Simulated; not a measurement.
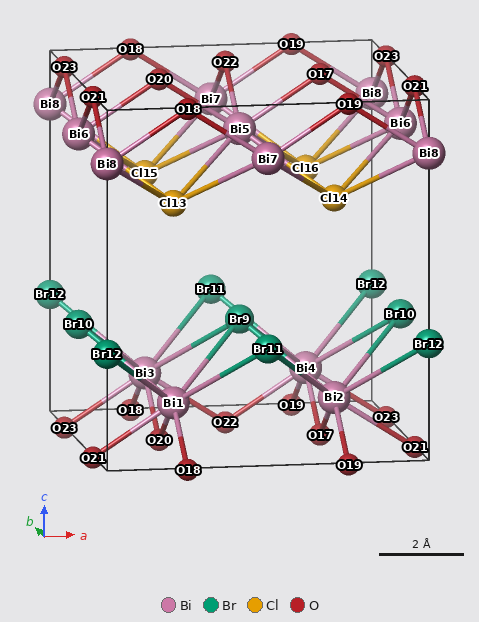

The starting structure (ball-and-stick view of the cell of the calculation, seen slightly off an axis; atoms are numbered from 1 in the order of the input).

**Geometry relaxation of Bi₈Br₄Cl₄O₇ (charge +2) (part 1 of 3)**

System: Bi₈Br₄Cl₄O₇ (defect cell, 23 atoms in the cell, total charge +2).
Method: DFT PBE, scalar-relativistic, plane waves, PAW, no spin polarisation.

The structure derives from a Materials Project entry. It belongs to a series of runs on one base structure; here: O vacancy after atom 20 has jumped, atoms relaxed. Figures and captions count atoms from 1; the log counts them from 0 in places.

The program's output
```
Warning: output.stress: scf.convergence.dr2_threshold = 1e-7 eV (the SCF's general default) is looser than the 2.3e-9 eV advised for a printed stress (1e-10 eV for each atom of the cell: 23). What an SCF threshold leaves in a stress goes as its square root, and in the free energy as the threshold itself, and one threshold admits the most on a small cell: of the crystals measured, under no hybrid functional and no lock of the moments, on runs that ended without the residual-converged pass, on stresses that held no estimate of that error, the worst erred by over 100 MPa in a component at 1e-7 eV an atom and by under 5 at 1e-10. Every solve of this run answers to scf.convergence.dr2_threshold, and the tensor of one is reported: a single SCF on the reported geometry and on this run's grids (its basis.xc_grid and basis.ecutrho_ratio typed), with scf.convergence.dr2_threshold at 2.3e-9 eV or tighter, prints it and tightens no other solve. Else set scf.convergence.dr2_threshold to 2.3e-9 eV or tighter. The threshold is an SCF's pass mark: one that does not reach it within its budget of iterations ends unconverged, or closes short of it on a stop that the run arms, and scf.convergence.dr2_threshold's page says what that costs each kind of run
Engine: dft, x86_64-unknown-linux-gnu
Pseudopotentials: kind: paw
Pseudopotential: Bi, paw, valence charge 15, recommended cutoff 420 eV (normal), Bi.paw
Pseudopotential: Br, paw, valence charge 7, recommended cutoff 420 eV (normal), Br.paw
Pseudopotential: Cl, paw, valence charge 7, recommended cutoff 420 eV (normal), Cl.paw
Pseudopotential: O, paw, valence charge 6, recommended cutoff 420 eV (normal), O.paw
Functional definition: PBE
  parameter kappa = 0.804
  parameter beta = 0.06672455060314922
  exchange = pbe_x(kappa = kappa, mu = beta*pi^2/3)
  correlation = pbe_c(beta = beta)
Crystal: 23 atoms, lattice volume = 544.143 Å³
Basis set: ecut = 420 eV, 10613 PW (Γ), exchange–correlation on 108×108×120 points (8 copies of the dense FFT grid, shifted against one another)
Bands: 131, of which v1, the nominal top of the filled ones, is band 108 counted from 1 (107 counted from 0)
Symmetry: 4 space group operations
Space group: Pmm2 (ITA 25), of the structure as read, at distance tolerance 8.2e-5 Å
k-points: 27 of 64 (time reversal used)
Non-local potential: Bi, projectors of the file, l = 0: 2, l = 1: 2, l = 2: 2, l = 3: 2
Non-local potential: Br, projectors of the file, l = 0: 2, l = 1: 2, l = 2: 2
Non-local potential: Cl, projectors of the file, l = 0: 2, l = 1: 2, l = 2: 2
Non-local potential: O, projectors of the file, l = 0: 2, l = 1: 2, l = 2: 1
PAW form: soft (Blöchl's): semilocal exchange-correlation on the pseudo side does not see the compensation charge
PAW one-centre angular grid: Bi, 590 points (default); XC on 64 Gauss nodes
PAW one-centre angular grid: Br, 110 points (default); XC on 64 Gauss nodes
PAW one-centre angular grid: Cl, 110 points (default); XC on 64 Gauss nodes
PAW one-centre angular grid: O, 110 points (default); XC on 64 Gauss nodes
Initial density: superposition of atomic densities (neutral atoms scaled as one to the charged cell's electrons: chi_scale 0, normalization atom), corrected by the library's trained network
Initial wavefunctions: pseudopotential atomic-orbital guess
Functional: x = pbe(κ = 0.804, μ = 0.2195149727645171), c = pbe(β = 0.06672455060314922)
SCF iter   1: F=—  HF=-118618.369471 eV  |F-HF|=—  |Δ(HF+E_count)|=         —  Δρ=2.72e-2  dr2=1.17e1  ethr=1.77e-3  ⟨swp⟩=7.0  Hψ=13933  notcnv=0  defer=58
preconditioner: auto → Resta (q_TF=auto, 2.339 Å⁻¹)  ε∞=3.0  [insulator: Δε(μ)=0.575 eV  Ē_g=16.445 eV  σ=0.050 eV  W_gap=1.00  n_scr=118 (ndim 8)  ℏωp=23.4 eV  f_vac=0.119  D(μ)=0.00/eV (n_scr^D=0)  ε∞_Penn≈3.0]
SCF iter   2: F=—  HF=-118616.768147 eV  |F-HF|=—  |Δ(HF+E_count)|=    1.60e0  Δρ=2.39e-2  dr2=3.78e0  ethr=1.77e-3  ⟨swp⟩=3.0  Hψ=6734  notcnv=0  defer=475
SCF iter   3: F=—  HF=-118616.180387 eV  |F-HF|=—  |Δ(HF+E_count)|=   5.88e-1  Δρ=5.49e-3  dr2=4.35e-1  ethr=1.75e-3  ⟨swp⟩=2.0  Hψ=5213  notcnv=0  defer=479
SCF iter   4: F=—  HF=-118616.070198 eV  |F-HF|=—  |Δ(HF+E_count)|=   1.10e-1  Δρ=2.39e-3  dr2=5.40e-2  ethr=2.02e-4  ⟨swp⟩=2.1  Hψ=4415  notcnv=0  defer=479
SCF iter   5: F=—  HF=-118616.059394 eV  |F-HF|=—  |Δ(HF+E_count)|=   1.08e-2  Δρ=1.21e-3  dr2=9.33e-3  ethr=2.50e-5  ⟨swp⟩=3.2  Hψ=6352  notcnv=0  defer=479
SCF iter   6: F=—  HF=-118616.060120 eV  |F-HF|=—  |Δ(HF+E_count)|=   7.26e-4  Δρ=8.48e-4  dr2=4.06e-3  ethr=4.32e-6  ⟨swp⟩=2.1  Hψ=5350  notcnv=0  defer=479
SCF iter   7: F=—  HF=-118616.059982 eV  |F-HF|=—  |Δ(HF+E_count)|=   1.38e-4  Δρ=2.00e-4  dr2=2.13e-4  ethr=1.88e-6  ⟨swp⟩=2.1  Hψ=4948  notcnv=0  defer=479
SCF iter   8: F=—  HF=-118616.060199 eV  |F-HF|=—  |Δ(HF+E_count)|=   2.18e-4  Δρ=6.10e-5  dr2=2.10e-5  ethr=9.87e-8  ⟨swp⟩=2.8  Hψ=4696  notcnv=0  defer=479
SCF iter   9: F=-118616.060226 eV  HF=-118616.060226 eV  |F-HF|=1.77e-7  |Δ(HF+E_count)|=   2.68e-5  Δρ=2.00e-5  dr2=2.24e-6  ethr=4.63e-9  ⟨swp⟩=21.5  Hψ=44155  notcnv=0
SCF 1 converged in 9 iterations: F = -118616.060226 eV  dr2 = 2.24e-6
  greatest PAW one-centre occupation: 0.991 electrons in one spin orbital (limit 2), on the Bi atom at site 7 (counted from 0), in its partial waves of l = 2
relax step   1: F+E_penalty+E_count = -118616.06022635 eV  Δ(F+E_penalty+E_count) = +0.000e0 eV  max|allowed force component| = 1.874e0 eV/Å  Δτ_max = 0.0000 Å  (9 SCF iters, dr2 threshold 1.00e-5 eV, accepted)
Initial density: handed on by an earlier stage of this run
Initial wavefunctions: those handed on with the density
iter 1 solved again at ethr=5.97e-4 eV; its pass at ethr=3.10e-3 eV (dr2=1.29e0 eV) is discarded
SCF iter   1: F=—  HF=-118617.554987 eV  |F-HF|=—  |Δ(HF+E_count)|=         —  Δρ=1.40e-2  dr2=1.29e0  ethr=5.97e-4  ⟨swp⟩=1.0  Hψ=15760  notcnv=0  defer=384
preconditioner: auto → Resta (q_TF=auto, 2.339 Å⁻¹)  ε∞=3.1  [insulator: Δε(μ)=1.809 eV  Ē_g=16.276 eV  σ=0.050 eV  W_gap=1.00  n_scr=118 (ndim 8)  ℏωp=23.4 eV  f_vac=0.129  D(μ)=0.00/eV (n_scr^D=0)  ε∞_Penn≈3.1]
SCF iter   2: F=—  HF=-118617.201858 eV  |F-HF|=—  |Δ(HF+E_count)|=   3.53e-1  Δρ=4.92e-3  dr2=1.21e-1  ethr=5.97e-4  ⟨swp⟩=3.0  Hψ=6350  notcnv=0  defer=384
SCF iter   3: F=—  HF=-118617.190005 eV  |F-HF|=—  |Δ(HF+E_count)|=   1.19e-2  Δρ=3.74e-3  dr2=6.51e-2  ethr=5.60e-5  ⟨swp⟩=2.4  Hψ=6313  notcnv=0  defer=395
SCF iter   4: F=—  HF=-118617.182558 eV  |F-HF|=—  |Δ(HF+E_count)|=   7.45e-3  Δρ=1.21e-3  dr2=8.19e-3  ethr=3.01e-5  ⟨swp⟩=2.0  Hψ=5404  notcnv=0  defer=443
SCF iter   5: F=—  HF=-118617.183407 eV  |F-HF|=—  |Δ(HF+E_count)|=   8.48e-4  Δρ=3.39e-4  dr2=7.30e-4  ethr=3.79e-6  ⟨swp⟩=2.1  Hψ=4998  notcnv=0  defer=443
SCF iter   6: F=—  HF=-118617.183529 eV  |F-HF|=—  |Δ(HF+E_count)|=   1.22e-4  Δρ=1.50e-4  dr2=1.26e-4  ethr=3.38e-7  ⟨swp⟩=2.7  Hψ=5045  notcnv=0  defer=443
SCF iter   7: F=-118617.183533 eV  HF=-118617.183552 eV  |F-HF|=1.91e-5  |Δ(HF+E_count)|=   2.26e-5  Δρ=8.90e-5  dr2=4.52e-5  ethr=4.63e-8  ⟨swp⟩=20.0  Hψ=39441  notcnv=0
SCF 2 converged in 7 iterations: F = -118617.183533 eV  dr2 = 4.52e-5
  greatest PAW one-centre occupation: 0.991 electrons in one spin orbital (limit 2), on the Bi atom at site 6 (counted from 0), in its partial waves of l = 2
relax step   2: F+E_penalty+E_count = -118617.18353259 eV  Δ(F+E_penalty+E_count) = -1.123e0 eV  max|allowed force component| = 2.854e-1 eV/Å  Δτ_max = 0.1938 Å  (7 SCF iters, dr2 threshold 1.00e-4 eV, accepted)
SCF iter   1: F=—  HF=-118617.341028 eV  |F-HF|=—  |Δ(HF+E_count)|=         —  Δρ=4.85e-3  dr2=1.07e-1  ethr=1.96e-3  ⟨swp⟩=4.0  Hψ=7174  notcnv=0  defer=428
preconditioner: auto → Resta (q_TF=auto, 2.339 Å⁻¹)  ε∞=3.1  [insulator: Δε(μ)=1.887 eV  Ē_g=16.269 eV  σ=0.050 eV  W_gap=1.00  n_scr=118 (ndim 8)  ℏωp=23.4 eV  f_vac=0.132  D(μ)=0.00/eV (n_scr^D=0)  ε∞_Penn≈3.1]
SCF iter   2: F=—  HF=-118617.314715 eV  |F-HF|=—  |Δ(HF+E_count)|=   2.63e-2  Δρ=2.11e-3  dr2=1.57e-2  ethr=4.97e-5  ⟨swp⟩=2.0  Hψ=7186  notcnv=0  defer=428
SCF iter   3: F=—  HF=-118617.313466 eV  |F-HF|=—  |Δ(HF+E_count)|=   1.25e-3  Δρ=7.78e-4  dr2=2.84e-3  ethr=7.29e-6  ⟨swp⟩=2.0  Hψ=6013  notcnv=0  defer=428
SCF iter   4: F=—  HF=-118617.314268 eV  |F-HF|=—  |Δ(HF+E_count)|=   8.02e-4  Δρ=7.29e-4  dr2=3.25e-3  ethr=1.32e-6  ⟨swp⟩=2.1  Hψ=4948  notcnv=0  defer=428
SCF iter   5: F=—  HF=-118617.313820 eV  |F-HF|=—  |Δ(HF+E_count)|=   4.47e-4  Δρ=8.61e-5  dr2=4.67e-5  ethr=1.32e-6  ⟨swp⟩=2.0  Hψ=4864  notcnv=0  defer=428
SCF iter   6: F=—  HF=-118617.313833 eV  |F-HF|=—  |Δ(HF+E_count)|=   1.29e-5  Δρ=5.51e-5  dr2=1.81e-5  ethr=2.16e-8  ⟨swp⟩=3.0  Hψ=5195  notcnv=0  defer=428
SCF iter   7: F=—  HF=-118617.313835 eV  |F-HF|=—  |Δ(HF+E_count)|=   2.15e-6  Δρ=3.42e-5  dr2=7.16e-6  ethr=8.37e-9  ⟨swp⟩=2.1  Hψ=4941  notcnv=0  defer=428
SCF iter   8: F=-118617.313836 eV  HF=-118617.313835 eV  |F-HF|=2.87e-7  |Δ(HF+E_count)|=   1.43e-7  Δρ=7.71e-6  dr2=4.46e-7  ethr=2.36e-9  ⟨swp⟩=20.5  Hψ=33835  notcnv=0
SCF 3 converged in 8 iterations: F = -118617.313836 eV  dr2 = 4.46e-7
  greatest PAW one-centre occupation: 0.991 electrons in one spin orbital (limit 2), on the Bi atom at site 4 (counted from 0), in its partial waves of l = 2
relax step   3: F+E_penalty+E_count = -118617.31383578 eV  Δ(F+E_penalty+E_count) = -1.303e-1 eV  max|allowed force component| = 1.805e-1 eV/Å  Δτ_max = 0.0745 Å  (8 SCF iters, dr2 threshold 5.09e-6 eV, accepted)
SCF iter   1: F=—  HF=-118617.339787 eV  |F-HF|=—  |Δ(HF+E_count)|=         —  Δρ=2.39e-3  dr2=2.33e-2  ethr=1.01e-4  ⟨swp⟩=4.0  Hψ=8460  notcnv=0  defer=432
preconditioner: auto → Resta (q_TF=auto, 2.339 Å⁻¹)  ε∞=3.1  [insulator: Δε(μ)=1.922 eV  Ē_g=16.253 eV  σ=0.050 eV  W_gap=1.00  n_scr=118 (ndim 8)  ℏωp=23.4 eV  f_vac=0.129  D(μ)=0.00/eV (n_scr^D=0)  ε∞_Penn≈3.1]
SCF iter   2: F=—  HF=-118617.334017 eV  |F-HF|=—  |Δ(HF+E_count)|=   5.77e-3  Δρ=1.04e-3  dr2=3.35e-3  ethr=1.08e-5  ⟨swp⟩=2.0  Hψ=5984  notcnv=0  defer=432
SCF iter   3: F=—  HF=-118617.333913 eV  |F-HF|=—  |Δ(HF+E_count)|=   1.03e-4  Δρ=3.52e-4  dr2=6.20e-4  ethr=1.55e-6  ⟨swp⟩=2.0  Hψ=6003  notcnv=0  defer=432
SCF iter   4: F=—  HF=-118617.334353 eV  |F-HF|=—  |Δ(HF+E_count)|=   4.40e-4  Δρ=3.16e-4  dr2=6.02e-4  ethr=2.87e-7  ⟨swp⟩=2.9  Hψ=4984  notcnv=0  defer=432
SCF iter   5: F=—  HF=-118617.334283 eV  |F-HF|=—  |Δ(HF+E_count)|=   7.01e-5  Δρ=3.75e-5  dr2=7.67e-6  ethr=2.79e-7  ⟨swp⟩=2.0  Hψ=4419  notcnv=0  defer=432
SCF iter   6: F=—  HF=-118617.334288 eV  |F-HF|=—  |Δ(HF+E_count)|=   4.83e-6  Δρ=4.21e-5  dr2=9.27e-6  ethr=9.42e-10  ⟨swp⟩=21.1  Hψ=39092  notcnv=0
SCF iter   7: F=-118617.334287 eV  HF=-118617.334287 eV  |F-HF|=1.29e-7  |Δ(HF+E_count)|=   7.10e-7  Δρ=7.66e-6  dr2=3.80e-7  ethr=9.42e-10  ⟨swp⟩=12.2  Hψ=30083  notcnv=0
SCF 4 converged in 7 iterations: F = -118617.334287 eV  dr2 = 3.80e-7
  greatest PAW one-centre occupation: 0.991 electrons in one spin orbital (limit 2), on the Bi atom at site 5 (counted from 0), in its partial waves of l = 2
relax step   4: F+E_penalty+E_count = -118617.33428747 eV  Δ(F+E_penalty+E_count) = -2.045e-2 eV  max|allowed force component| = 1.322e-1 eV/Å  Δτ_max = 0.0308 Å  (7 SCF iters, dr2 threshold 2.04e-6 eV, accepted)
SCF iter   1: F=—  HF=-118617.340101 eV  |F-HF|=—  |Δ(HF+E_count)|=         —  Δρ=9.25e-4  dr2=4.04e-3  ethr=2.66e-5  ⟨swp⟩=3.4  Hψ=7328  notcnv=0  defer=426
preconditioner: auto → Resta (q_TF=auto, 2.339 Å⁻¹)  ε∞=3.1  [insulator: Δε(μ)=1.929 eV  Ē_g=16.249 eV  σ=0.050 eV  W_gap=1.00  n_scr=118 (ndim 8)  ℏωp=23.4 eV  f_vac=0.129  D(μ)=0.00/eV (n_scr^D=0)  ε∞_Penn≈3.1]
SCF iter   2: F=—  HF=-118617.339528 eV  |F-HF|=—  |Δ(HF+E_count)|=   5.73e-4  Δρ=4.12e-4  dr2=5.67e-4  ethr=1.87e-6  ⟨swp⟩=2.0  Hψ=5927  notcnv=0  defer=426
SCF iter   3: F=—  HF=-118617.339551 eV  |F-HF|=—  |Δ(HF+E_count)|=   2.32e-5  Δρ=2.25e-4  dr2=2.68e-4  ethr=2.62e-7  ⟨swp⟩=2.4  Hψ=6066  notcnv=0  defer=426
SCF iter   4: F=—  HF=-118617.339533 eV  |F-HF|=—  |Δ(HF+E_count)|=   1.83e-5  Δρ=1.04e-4  dr2=5.12e-5  ethr=1.24e-7  ⟨swp⟩=2.5  Hψ=4950  notcnv=0  defer=426
SCF iter   5: F=-118617.339536 eV  HF=-118617.339538 eV  |F-HF|=1.15e-6  |Δ(HF+E_count)|=   4.46e-6  Δρ=3.22e-5  dr2=6.04e-6  ethr=3.23e-9  ⟨swp⟩=18.9  Hψ=35230  notcnv=0
SCF 5 converged in 5 iterations: F = -118617.339536 eV  dr2 = 6.04e-6
relax step   5: F+E_penalty+E_count = -118617.33953643 eV  Δ(F+E_penalty+E_count) = -5.249e-3 eV  max|allowed force component| = 9.233e-2 eV/Å  Δτ_max = 0.0214 Å  (5 SCF iters, dr2 threshold 6.99e-6 eV, accepted)
SCF iter   1: F=—  HF=-118617.340656 eV  |F-HF|=—  |Δ(HF+E_count)|=         —  Δρ=4.86e-4  dr2=1.31e-3  ethr=8.91e-6  ⟨swp⟩=3.0  Hψ=6432  notcnv=0  defer=426
preconditioner: auto → Resta (q_TF=auto, 2.339 Å⁻¹)  ε∞=3.1  [insulator: Δε(μ)=1.937 eV  Ē_g=16.252 eV  σ=0.050 eV  W_gap=1.00  n_scr=118 (ndim 8)  ℏωp=23.4 eV  f_vac=0.129  D(μ)=0.00/eV (n_scr^D=0)  ε∞_Penn≈3.1]
SCF iter   2: F=—  HF=-118617.340774 eV  |F-HF|=—  |Δ(HF+E_count)|=   1.18e-4  Δρ=2.52e-4  dr2=2.64e-4  ethr=6.07e-7  ⟨swp⟩=2.0  Hψ=5389  notcnv=0  defer=426
SCF iter   3: F=—  HF=-118617.340776 eV  |F-HF|=—  |Δ(HF+E_count)|=   1.81e-6  Δρ=1.72e-4  dr2=1.72e-4  ethr=1.22e-7  ⟨swp⟩=2.1  Hψ=4931  notcnv=0  defer=426
SCF iter   4: F=—  HF=-118617.340757 eV  |F-HF|=—  |Δ(HF+E_count)|=   1.88e-5  Δρ=4.99e-5  dr2=1.25e-5  ethr=7.98e-8  ⟨swp⟩=2.0  Hψ=4869  notcnv=0  defer=426
SCF iter   5: F=-118617.340758 eV  HF=-118617.340758 eV  |F-HF|=6.62e-7  |Δ(HF+E_count)|=   1.21e-6  Δρ=1.67e-5  dr2=1.50e-6  ethr=1.92e-9  ⟨swp⟩=19.8  Hψ=35801  notcnv=0
SCF 6 converged in 5 iterations: F = -118617.340758 eV  dr2 = 1.50e-6
  Residual-converged pass: ⟨swp⟩=1.0  Hψ=3645  notcnv=0  max |occ|·‖R‖ = 7.0e-9 eV (tolerance 1.0e-8 eV)  dr2=1.50e-6  dr2_onsite=6.94e-8  max |Δocc| = 9.2e-175
relax step   6: F+E_penalty+E_count = -118617.34075772 eV  Δ(F+E_penalty+E_count) = -1.221e-3 eV  max|allowed force component| = 8.482e-2 eV/Å  Δτ_max = 0.0191 Å  (5 SCF iters, dr2 threshold 4.16e-6 eV, accepted)
SCF iter   1: F=—  HF=-118617.342598 eV  |F-HF|=—  |Δ(HF+E_count)|=         —  Δρ=5.54e-4  dr2=1.48e-3  ethr=4.59e-6  ⟨swp⟩=3.0  Hψ=7537  notcnv=0  defer=430
preconditioner: auto → Resta (q_TF=auto, 2.339 Å⁻¹)  ε∞=3.1  [insulator: Δε(μ)=1.944 eV  Ē_g=16.253 eV  σ=0.050 eV  W_gap=1.00  n_scr=118 (ndim 8)  ℏωp=23.4 eV  f_vac=0.129  D(μ)=0.00/eV (n_scr^D=0)  ε∞_Penn≈3.1]
SCF iter   2: F=—  HF=-118617.342690 eV  |F-HF|=—  |Δ(HF+E_count)|=   9.23e-5  Δρ=2.90e-4  dr2=3.37e-4  ethr=6.86e-7  ⟨swp⟩=2.9  Hψ=6970  notcnv=0  defer=430
SCF iter   3: F=—  HF=-118617.342717 eV  |F-HF|=—  |Δ(HF+E_count)|=   2.66e-5  Δρ=2.21e-4  dr2=3.11e-4  ethr=1.56e-7  ⟨swp⟩=2.1  Hψ=4905  notcnv=0  defer=430
SCF iter   4: F=—  HF=-118617.342674 eV  |F-HF|=—  |Δ(HF+E_count)|=   4.33e-5  Δρ=4.89e-5  dr2=1.29e-5  ethr=1.44e-7  ⟨swp⟩=2.0  Hψ=4890  notcnv=0  defer=430
SCF iter   5: F=-118617.342676 eV  HF=-118617.342676 eV  |F-HF|=1.74e-7  |Δ(HF+E_count)|=   2.18e-6  Δρ=1.53e-5  dr2=1.30e-6  ethr=1.62e-9  ⟨swp⟩=19.9  Hψ=37486  notcnv=0
SCF 7 converged in 5 iterations: F = -118617.342676 eV  dr2 = 1.30e-6
relax step   7: F+E_penalty+E_count = -118617.34267555 eV  Δ(F+E_penalty+E_count) = -1.918e-3 eV  max|allowed force component| = 2.068e-2 eV/Å  Δτ_max = 0.0108 Å  (5 SCF iters, dr2 threshold 3.51e-6 eV, accepted)
SCF iter   1: F=—  HF=-118617.342690 eV  |F-HF|=—  |Δ(HF+E_count)|=         —  Δρ=2.46e-4  dr2=3.84e-4  ethr=1.90e-6  ⟨swp⟩=2.7  Hψ=6512  notcnv=0  defer=426
preconditioner: auto → Resta (q_TF=auto, 2.339 Å⁻¹)  ε∞=3.1  [insulator: Δε(μ)=1.942 eV  Ē_g=16.254 eV  σ=0.050 eV  W_gap=1.00  n_scr=118 (ndim 8)  ℏωp=23.4 eV  f_vac=0.129  D(μ)=0.00/eV (n_scr^D=0)  ε∞_Penn≈3.1]
SCF iter   2: F=—  HF=-118617.342609 eV  |F-HF|=—  |Δ(HF+E_count)|=   8.04e-5  Δρ=1.26e-4  dr2=7.60e-5  ethr=1.78e-7  ⟨swp⟩=2.4  Hψ=6715  notcnv=0  defer=426
SCF iter   3: F=—  HF=-118617.342922 eV  |F-HF|=—  |Δ(HF+E_count)|=   3.13e-4  Δρ=8.44e-5  dr2=3.94e-5  ethr=3.52e-8  ⟨swp⟩=2.0  Hψ=4921  notcnv=0  defer=426
SCF iter   4: F=—  HF=-118617.342918 eV  |F-HF|=—  |Δ(HF+E_count)|=   4.30e-6  Δρ=2.52e-5  dr2=3.44e-6  ethr=1.82e-8  ⟨swp⟩=2.1  Hψ=4860  notcnv=0  defer=426
SCF iter   5: F=—  HF=-118617.342918 eV  |F-HF|=—  |Δ(HF+E_count)|=   4.18e-7  Δρ=1.14e-5  dr2=6.95e-7  ethr=1.59e-9  ⟨swp⟩=2.7  Hψ=4646  notcnv=0  defer=426
SCF iter   6: F=—  HF=-118617.342918 eV  |F-HF|=—  |Δ(HF+E_count)|=   1.07e-8  Δρ=4.89e-6  dr2=1.19e-7  ethr=3.22e-10  ⟨swp⟩=2.9  Hψ=5051  notcnv=0  defer=426
SCF iter   7: F=-118617.342918 eV  HF=-118617.342918 eV  |F-HF|=1.25e-8  |Δ(HF+E_count)|=   1.71e-8  Δρ=1.41e-6  dr2=1.11e-8  ethr=4.63e-11  ⟨swp⟩=16.0  Hψ=27732  notcnv=0
SCF 8 converged in 7 iterations: F = -118617.342918 eV  dr2 = 1.11e-8
relax step   8: F+E_penalty+E_count = -118617.34291842 eV  Δ(F+E_penalty+E_count) = -2.429e-4 eV  max|allowed force component| = 1.890e-2 eV/Å  Δτ_max = 0.0098 Å  (7 SCF iters, accepted)
```

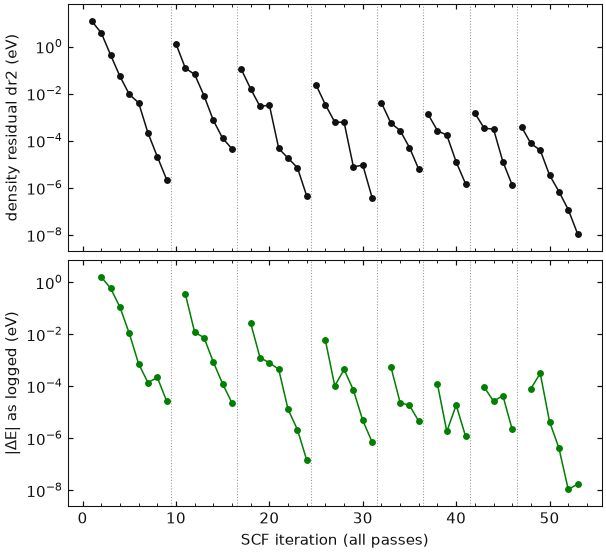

Convergence of the self-consistent field: density residual dr2 and size of the energy change against the SCF iteration. The dotted lines part the SCF passes of the relaxation: geometry steps, rejected trials and re-solves on a re-selected basis. The 8 passes take 5 to 9 iterations each, 53 in all.

Timing: the PBE relaxation behind this (23 atoms in its input) took 3.9 min on 4 threads (processor not recorded). Launch command: `dft run input.yaml --threads 4 --pin off --max-ram 9216MiB --backend cpu --events-out ev --progress --plain --runs-dir out`. The program was a development build.
